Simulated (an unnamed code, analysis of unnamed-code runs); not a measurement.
## AlAs (F-43m):H_i (+1), local modes and isotope shifts

Aim: the vibrational modes that H_i brings to AlAs (F-43m) at charge +1. Model: a cell of 54 host atoms with 1 H put in, relaxed beforehand.

Main program and level: unnamed code; plane-wave PAW DFT, PBE; finite-displacement force constants among the atoms nearest to a defect, the others at rest; PAW set soft_1.

## Step 1: The starting structure

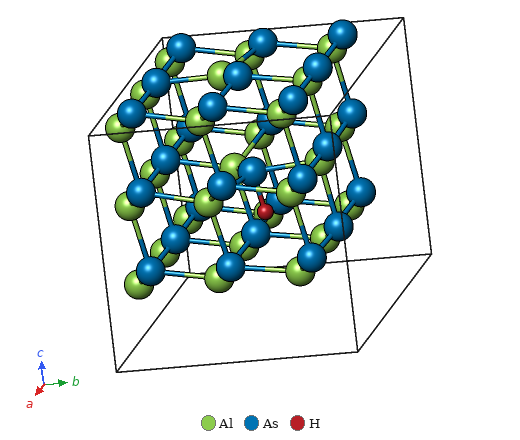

Start, viewed slightly off an axis; aluminium green, arsenic blue, hydrogen red.

The cell holds 55 atoms: 27 Al, 27 As and 1 H. Cell: a = 12.150 Å, b = 12.150 Å, c = 12.150 Å, α = 60.0°, β = 60.0°, γ = 60.0°. It derives from AlAs (space group F-43m). Nearest the centre at fractional (0.469, 0.469, 0.261): H55 at 0.63 Å, As28 at 0.89 Å, Al27 at 2.56 Å, Al33 at 2.57 Å, Al45 at 2.57 Å, As26 at 2.99 Å, As32 at 3.00 Å, As44 at 3.00 Å. The cell carries charge +1.

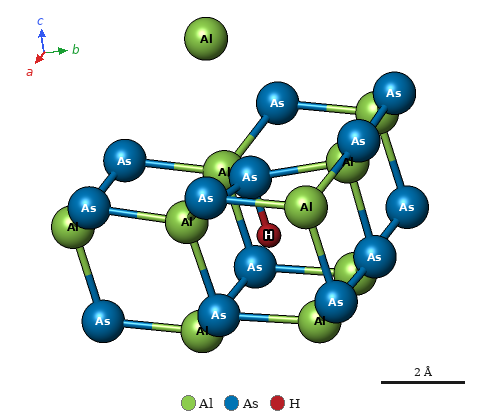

The atoms within 5 Å of the centre. Bonds to atoms that aren't drawn are left out.

The cell's shortest repeat is 12.2 Å.

## Step 2: Vibrational modes, charge +1

Displacing only the atoms next to the defect is far cheaper than the whole cell and serves for modes that stay there; each atom costs up to six self-consistent solves.

The 5 atoms nearest to the defect's light atom are displaced in turn, the others stay at rest.

phon.qp1/input.yaml

```yaml
crystal:
  lattice:
    - [0.0, 8.59147359, 8.59147359]
    - [8.59147359, 0.0, 8.59147359]
    - [8.59147359, 8.59147359, 0.0]
  atoms:
    - { symbol: Al, position: [-0.00156795175, -0.00159968254, 0.00491209516] }
    - { symbol: As, position: [0.0831010961, 0.08299746917, 0.08534983416] }
    - { symbol: Al, position: [-9.002377e-05, -0.0001626266, 0.33590516391] }
    - { symbol: As, position: [0.08262958703, 0.08252173136, 0.41980330543] }
    - { symbol: Al, position: [-0.00062830994, -0.00071482011, 0.66954080706] }
    - { symbol: As, position: [0.08121920557, 0.08116038913, 0.75513626892] }
    - { symbol: Al, position: [0.00307443171, 0.33163283854, 0.00113806167] }
    - { symbol: As, position: [0.08310894288, 0.41604205369, 0.08534282641] }
    - { symbol: Al, position: [-9.179235e-05, 0.33182568649, 0.33589901007] }
    - { symbol: As, position: [0.08053504859, 0.41573877185, 0.42079898103] }
    - { symbol: Al, position: [-0.00159248434, 0.32931792342, 0.66943562788] }
    - { symbol: As, position: [0.08089240086, 0.41905870182, 0.74847775193] }
    - { symbol: Al, position: [-0.00158028255, 0.6657499935, 0.00490908487] }
    - { symbol: As, position: [0.08170962626, 0.74883433367, 0.08809338267] }
    - { symbol: Al, position: [-0.00167927442, 0.66600053066, 0.33717012299] }
    - { symbol: As, position: [0.08057446197, 0.75040468108, 0.42076565163] }
    - { symbol: Al, position: [-0.00157651242, 0.67033158643, 0.66940424744] }
    - { symbol: As, position: [0.08121557167, 0.74996641937, 0.75513304809] }
    - { symbol: Al, position: [0.33173186743, 0.00295557434, 0.00116683238] }
    - { symbol: As, position: [0.41613873979, 0.08299383693, 0.08536957884] }
    - { symbol: Al, position: [0.33194232496, -0.00017717806, 0.33589614198] }
    - { symbol: As, position: [0.4157678519, 0.0804906449, 0.42083139051] }
    - { symbol: Al, position: [0.32939352222, -0.00167522798, 0.66945371432] }
    - { symbol: As, position: [0.41916556418, 0.08069923745, 0.74857628901] }
    - { symbol: Al, position: [0.33174263692, 0.33162268603, 0.00126394915] }
    - { symbol: As, position: [0.41493194754, 0.4148878186, 0.08067194916] }
    - { symbol: Al, position: [0.32830605921, 0.32823950471, 0.32958838014] }
    - { symbol: As, position: [0.43913361381, 0.4390248144, 0.35025338975] }
    - { symbol: Al, position: [0.31729591303, 0.31712018968, 0.71593614057] }
    - { symbol: As, position: [0.419145112, 0.41902113214, 0.7486088962] }
    - { symbol: Al, position: [0.33072179233, 0.66649721516, 0.00380025685] }
    - { symbol: As, position: [0.41491066744, 0.75710347376, 0.08061876662] }
    - { symbol: Al, position: [0.32834482536, 0.68134394493, 0.32954656812] }
    - { symbol: As, position: [0.41578355349, 0.75040014083, 0.42080091152] }
    - { symbol: Al, position: [0.3293919171, 0.67029515277, 0.6694238362] }
    - { symbol: As, position: [0.41563937859, 0.74874740582, 0.75429800076] }
    - { symbol: Al, position: [0.66583535668, -0.00165898884, 0.00498606953] }
    - { symbol: As, position: [0.74887021264, 0.08169532352, 0.08815826599] }
    - { symbol: Al, position: [0.66602036559, -0.0017238065, 0.33723259297] }
    - { symbol: As, position: [0.75048568584, 0.08047869296, 0.420828694] }
    - { symbol: Al, position: [0.67043778339, -0.001691962, 0.66946815466] }
    - { symbol: As, position: [0.75007816903, 0.08110040923, 0.75520300933] }
    - { symbol: Al, position: [0.66656838081, 0.33070586775, 0.00379347414] }
    - { symbol: As, position: [0.75718093133, 0.41485294293, 0.08064731906] }
    - { symbol: Al, position: [0.6814530547, 0.32822342589, 0.32957500136] }
    - { symbol: As, position: [0.75048424335, 0.41569381414, 0.42081824781] }
    - { symbol: Al, position: [0.67041957066, 0.32927152119, 0.66945974889] }
    - { symbol: As, position: [0.74883780824, 0.41561663364, 0.75428031422] }
    - { symbol: Al, position: [0.66654760047, 0.66647484952, 0.00378205414] }
    - { symbol: As, position: [0.74887118172, 0.74878417617, 0.08815798252] }
    - { symbol: Al, position: [0.66603715208, 0.66596652841, 0.33722825786] }
    - { symbol: As, position: [0.74880521613, 0.74877178304, 0.42114443451] }
    - { symbol: Al, position: [0.66574225817, 0.66572739428, 0.67028235859] }
    - { symbol: As, position: [0.74885583972, 0.74873472959, 0.75426716715] }
    - { symbol: H, position: [0.49029025201, 0.4899536395, 0.19721441652] }
  host:
    repeats: [3, 3, 3]
    atoms:
      - { symbol: Al, position: [0.0, 0.0, 0.0] }
      - { symbol: As, position: [0.25, 0.25, 0.25] }
total_charge: 1
basis:
  ecutwfc: 420
  xc_grid: 2
hamiltonian:
  xc: pbe
  pseudopotentials: { kind: paw, paw: { folder: soft_1 } }
kpoints:
  mp_grid: { grid: [1, 1, 1] }
scf:
  occupations: { method: fermi_dirac, width: 0.01 }
  max_iter: 60
output: {}
checkpoint:
  read: "../qp1.relax_smeared.run"
  write: "../phon.qp1.run"
  compress: false
  write_wavefunctions: false
  write_every: 100000
phonons:
  supercell: [1, 1, 1]
  displaced_sites: [25, 27, 31, 43, 54]
```

Run with:

```bash
$ dft run input.yaml --threads 4 --pin off --max-ram 7536MiB --backend cpu --events-out ev --progress --plain --runs-dir out
```

Numbers of over 12 decimals in the logs are rounded to 6 here.

Log:

```text
[... repeated set-up lines and file paths are left out, and long positions are rounded to six places ...]
Engine: dft, aarch64-unknown-linux-gnu
Pseudopotentials: kind: paw
Pseudopotential: Al, paw, valence charge 3, recommended cutoff 420 eV (normal), soft_1/Al.paw
Pseudopotential: As, paw, valence charge 15, recommended cutoff 420 eV (normal), soft_1/As.paw
Pseudopotential: H, paw, valence charge 1, recommended cutoff 420 eV (normal), soft_1/H.paw
Functional definition: PBE
  parameter kappa = 0.804
  parameter beta = 0.066725
  exchange = pbe_x(kappa = kappa, mu = beta*pi^2/3)
  correlation = pbe_c(beta = beta)
Crystal: 55 atoms, lattice volume = 1268.332 Å³
Basis set: ecut = 420 eV, 24933 PW (Γ), exchange–correlation on 180×180×180 points (8 copies of the dense FFT grid, shifted against one another)
Bands: 298, of which v1, the nominal top of the filled ones, is band 243 counted from 1 (242 counted from 0)
Symmetry: 1 space group operations
k-points: 1
Non-local potential: Al, projectors of the file, l = 0: 2, l = 1: 2, l = 2: 1
Non-local potential: As, projectors of the file, l = 0: 2, l = 1: 2, l = 2: 3, l = 3: 1
Non-local potential: H, projectors of the file, l = 0: 2, l = 1: 1
PAW form: soft (Blöchl's): semilocal exchange-correlation on the pseudo side does not see the compensation charge
PAW one-centre angular grid: Al, 110 points (default); XC on 64 Gauss nodes
PAW one-centre angular grid: As, 590 points (default); XC on 64 Gauss nodes
PAW one-centre angular grid: H, 110 points (default); XC on 64 Gauss nodes
Initial density: read from a saved state, or passed on in memory by an earlier SCF of this step, an earlier step, the calling program or the single point that the run made first
Stability of the state it starts from, as read at its close in the unpolarized treatment: not read negative (Ritz values of 1 − χ₀K, real part plus size of imaginary part, from 1.0 to 1.1, by its mixing steps under no symmetry)
Initial wavefunctions: those read from a saved state, or passed on in memory by an earlier step or the calling program
Functional: x = pbe(κ = 0.804, μ = 0.219515), c = pbe(β = 0.066725)
iter 1 solved again at ethr=3.77e-12 eV; its pass at ethr=3.10e-3 eV (dr2=1.83e-8 eV) is discarded
SCF iter   1: F=—  HF=-145664.593481 eV  |F-HF|=—  |Δ(HF+E_count)|=         —  Δρ=1.01e-6  dr2=1.83e-8  ethr=3.77e-12  ⟨swp⟩=2.0  Hψ=830  notcnv=0
preconditioner: auto → Resta (q_TF=auto, 2.325 Å⁻¹)  ε∞=4.7  [insulator: Δε(μ)=1.416 eV  Ē_g=7.932 eV  σ=0.010 eV  W_gap=1.00  n_scr=282 (ndim 8)  ℏωp=15.3 eV  f_vac=0.021  D(μ)=0.00/eV (n_scr^D=0)  ε∞_Penn≈4.7]
SCF iter   2: F=—  HF=-145664.593481 eV  |F-HF|=—  |Δ(HF+E_count)|=   1.14e-8  Δρ=6.66e-7  dr2=8.31e-9  ethr=3.77e-12  ⟨swp⟩=2.0  Hψ=337  notcnv=0
SCF iter   3: F=—  HF=-145664.593481 eV  |F-HF|=—  |Δ(HF+E_count)|=   1.17e-8  Δρ=2.03e-7  dr2=9.74e-10  ethr=1.71e-12  ⟨swp⟩=2.0  Hψ=541  notcnv=0
SCF iter   4: F=—  HF=-145664.593481 eV  |F-HF|=—  |Δ(HF+E_count)|=  9.60e-10  Δρ=8.13e-8  dr2=1.19e-10  ethr=1.00e-12  ⟨swp⟩=2.0  Hψ=523  notcnv=0
SCF iter   5: F=-145664.593481 eV  HF=-145664.593481 eV  |F-HF|=2.91e-11  |Δ(HF+E_count)|=  1.16e-10  Δρ=2.27e-8  dr2=7.78e-12  ethr=1.00e-12  ⟨swp⟩=4.0  Hψ=1028  notcnv=0
SCF 1 converged in 5 iterations: F = -145664.593481 eV  dr2 = 7.78e-12
[...]
SCF 2 converged in 8 iterations: F = -145664.593440 eV  dr2 = 1.62e-12
[...]
SCF 3 converged in 4 iterations: F = -145664.593457 eV  dr2 = 5.21e-12
[...]
SCF 4 converged in 8 iterations: F = -145664.593462 eV  dr2 = 1.61e-12
[...]
SCF 5 converged in 4 iterations: F = -145664.593438 eV  dr2 = 5.28e-12
[...]
SCF 6 converged in 8 iterations: F = -145664.593443 eV  dr2 = 1.52e-12
[...]
SCF 7 converged in 4 iterations: F = -145664.593457 eV  dr2 = 5.16e-12
[...]
SCF 8 converged in 8 iterations: F = -145664.593451 eV  dr2 = 1.60e-12
[...]
SCF 9 converged in 4 iterations: F = -145664.593449 eV  dr2 = 5.28e-12
[...]
SCF 10 converged in 8 iterations: F = -145664.593456 eV  dr2 = 1.60e-12
[...]
SCF 11 converged in 4 iterations: F = -145664.593444 eV  dr2 = 5.20e-12
[...]
SCF 12 converged in 8 iterations: F = -145664.593450 eV  dr2 = 1.42e-12
[...]
SCF 13 converged in 4 iterations: F = -145664.593447 eV  dr2 = 5.14e-12
[...]
SCF 14 converged in 8 iterations: F = -145664.593428 eV  dr2 = 3.55e-12
[...]
SCF 27 converged in 4 iterations: F = -145664.593447 eV  dr2 = 5.06e-12
[...]
SCF 28 converged in 8 iterations: F = -145664.593445 eV  dr2 = 1.66e-12
[...]
SCF 29 converged in 4 iterations: F = -145664.593452 eV  dr2 = 5.01e-12
[...]
SCF 30 converged in 8 iterations: F = -145664.593446 eV  dr2 = 1.51e-12
[...]
SCF 31 converged in 4 iterations: F = -145664.593454 eV  dr2 = 5.13e-12
SCF converged after 5 iterations
Free energy (F): -145664.593481 eV
Harris-Foulkes:  -145664.593481 eV  (|F-HF|=2.91e-11)
Internal energy: -145664.593481 eV  (E = F + TS)
E sigma→0 (E₀):  -145664.593481 eV
Fermi energy:    6.540508 eV
--- Per-component energies (eV) ---
  E_band       = -7392.572348
  E_kinetic    = 3279.973296
  E_local      = -65272.876215  (includes V_loc(G=0)·N_el)
  E_nonlocal   = -10352.225780
  E_hartree    = 35436.276761
  E_xc         = -2921.219582
  E_vxc        = -2782.713002  (∫ρ·V_xc dr)
  E_paw        = -67043.608173  (= ΣΔE_a)
  E_vpaw       = -3137.282826  (= ΣTr[D̂ρ^β])
  E_aug_tail   = -0.001114  (compensation charges beyond the density's cutoff)
  E_ewald      = -38790.912674
  E_smearing   = -0.000000  (= −TS)
  E_closure    = 0.000000  (closes the sum)
  E_deformation_potential = 12.268912  (in the stress; not in F)
  Σ components = -145664.593481   (vs F -145664.593481, Δ=0.00e0)
--- Forces (eV/Å), atoms counted from 1 ---
  atom   1  Al    -0.00067755     0.00038750    -0.00171307
  atom   2  As     0.00107244    -0.00016251    -0.00098078
  [... 23 atoms left out ...]
  atom  26  As     0.00046064     0.00243810     0.00065572
  atom  27  Al     0.00010330    -0.00236787    -0.00058853
  atom  28  As    -0.00542832    -0.00501733     0.00898551
  [... 2 atoms left out ...]
  atom  31  Al    -0.00101322     0.00059029     0.00100550
  atom  32  As    -0.00329046     0.00466557    -0.00282655
  atom  33  Al    -0.00034801    -0.00211186    -0.00027098
  [... 9 atoms left out ...]
  atom  43  Al     0.00096433    -0.00201116     0.00040357
  atom  44  As     0.00119146    -0.00125777    -0.00142826
  atom  45  Al     0.00024053    -0.00024341     0.00033894
  [... 9 atoms left out ...]
  atom  55  H      0.00720024     0.00477260    -0.00643754
  max |Σ_I F_I| component: 6.58e-7 eV/Å
--- Band table (eV) ---
  k-point 0: bands = ["-28.8732", "-28.8169", "-28.8169", "-28.7514", [... 290 left out ...] "10.8122", "10.8490", "11.9442", "11.9812"]
--- Phonons: 30 displaced members + reference (amplitude 0.0025 Å, Σ member SCF iterations 183) ---
  symmetry images taken by strict's conditions (phonons.symmetry_images: auto; settled by no image being taken that strict refuses)
  force constants formed among 5 of 55 sites (As 25, As 27, As 31, As 43, H 54); the other 50 at rest. The modes move the named sites alone.
  the frequencies, the zero-point energy and the sums are of the block with the acoustic sum rule laid on its rows. Row sums over every site: 3.1e-4 eV/Å² at the most
  transpose residual: 2.9e-5 eV/Å²
  largest component of a force at the reference: 9.0e-3 eV/Å on a named site, 4.3e-3 eV/Å on a site at rest
  frequencies among the named sites at Γ of the cell (cm⁻¹): 85.95 176.49 180.40 180.45 184.82 184.83 185.59 185.64 190.88 201.63 201.67 210.49 590.98 591.38 2103.76
  unstable modes among the named sites: 0
  frequencies as built, with no sum rule (cm⁻¹): 85.95 176.49 180.40 180.45 184.82 184.83 185.59 185.64 190.88 201.63 201.67 210.49 590.99 591.39 2103.78
  zero-point energy: 0.338166 eV/cell   skipped modes (ω ≤ 0): 0
  not written: the harmonic force-constant file, the file of eigenvectors (these modes' are written with the force constants), the density of states and the dispersion, which are of every site
```

The job ended after 3.9 min (4 threads of Arm Neoverse V2, shared host; peak memory 1.6 GiB; 15 min of CPU time).

Frequencies (cm⁻¹): 86, 176, 180, 180, 185, 185, 186, 186, 191, 202, 202, 210, 591, 591, 2104.

The highest modes, neighbours within 0.3 cm⁻¹ together, with the atoms that hold the largest share of the mass-weighted motion:

```csv
mode (cm⁻¹),modes,mostly on,share
2104,1,H55,0.99
591,1,H55,1.00
591,1,H55,1.00
210,1,3 As atoms,0.99
202,2,4 As atoms,1.00
191,1,3 As atoms,1.00
186,2,4 As atoms,1.00
185,2,4 As atoms,1.00
```

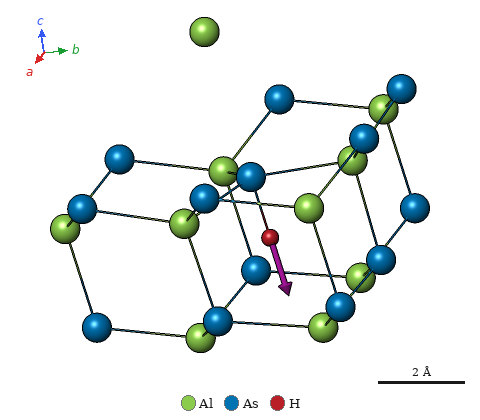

Displacements in the mode at 2104 cm⁻¹; arrows are exaggerated. Bonds to atoms that aren't drawn are left out.

The same force constants with one atom's mass changed (harmonic; one of equivalent atoms and modes; a selection: the three modes with most weight on each atom were tried, and rows pass where the shift fits the atom's share). 0.113 u is the muon, whose zero-point motion makes the harmonic value poor.

```csv
atom,mass (u),new mass (u),mode (cm⁻¹),with the new mass (cm⁻¹),old over new
H55,1.008,0.113,2104,6236,0.337
H55,1.008,0.113,591,1762,0.336
H55,1.008,2.014,2104,1498,1.404
H55,1.008,2.014,591,419,1.412
H55,1.008,3.016,2104,1232,1.708
H55,1.008,3.016,591,343,1.726
```

## Step 3: Summary of results

```yaml
atoms_displaced: 5
highest_modes: 2104, 591, 591, 210 cm⁻¹
highest_mode_lies_on: H55, share 0.99
```

What this shows: The highest mode among the displaced atoms lies at 2104 cm⁻¹, with a share of 0.99 on H55. More than 3 % above the host's highest zone-centre mode (382 cm⁻¹, from a linear-response run of the host's unit cell, which may be at another functional or a lower cutoff, so it is good to some per cent) lie 2104 cm⁻¹ (H55), 591 cm⁻¹ (H55), 591 cm⁻¹ (H55). A mode above the host's spectrum can't spread into the crystal, and holding atoms can only lower the highest mode, so that one is local unless the host has higher modes off the zone centre. In the relaxed cell the nearest neighbours of H55 are As28 at 1.52 Å, As44 at 2.66 Å and As26 at 2.66 Å. Deuterium moves the 2104 cm⁻¹ mode to 1498 cm⁻¹, a ratio of 1.404 against √2 = 1.414 for a hydrogen on a fixed wall. These values are harmonic: anharmonicity lowers a free stretch of hydrogen by some per cent, and for hydrogen in a short hydrogen bond or a bridge it is much larger. Limits: harmonic modes at zero temperature, the far atoms held, one cell of 55 atoms sampled at the zone centre, and PBE's own bond lengths, which move frequencies by a few per cent.

[Logs are printed without paths, hosts, clocks, repeated set-up lines and the standing remarks that a program may print on its own settings, such as how far it seeks lower states.]

[Hosts, paths, dates, database ids (printed as entryN), source tags and the programs' standing remarks are cut or masked in the printed files.]

[For some hosts the program warned that the k-mesh of the response run may be too coarse for force constants and the static dielectric constant; such warnings are not shown here.]
